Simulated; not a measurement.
# Energy along a hop: V_O in TeO₂

An O vacancy in TeO₂ (P4₁2₁2), in a supercell of 48 atoms with charge +2. A path for an O atom between two relaxed sites was found by the nudged elastic band method with five images, the highest of which climbs to the saddle (LDA). Points are images; the line only guides the eye.

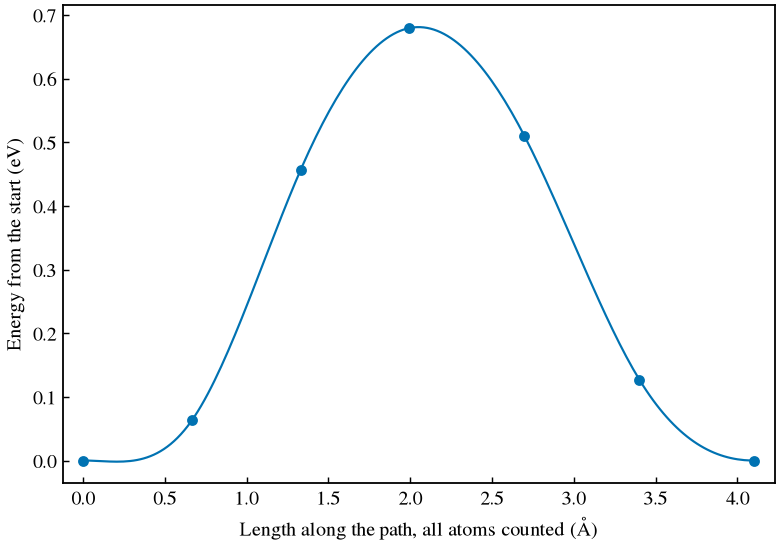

The barrier is 0.68 eV, the same both ways to within 0.01 eV. At the highest image the moving O atom is 1.86 Å from its nearest neighbour, a Te atom, against 1.94 Å at the start. With an assumed attempt frequency of 10¹³ per second, that means about 28000 hops per second at 400 K. Charged cells stand in a uniform background.

Unless a measurement is named, the values are calculated.

Measured cost: 8.9 min on 8 threads of Arm Neoverse V2, shared host (nudged elastic band, LDA, Te16O31, 47 atoms, charge +2, k-mesh 1×1×1, cutoff 420 eV).
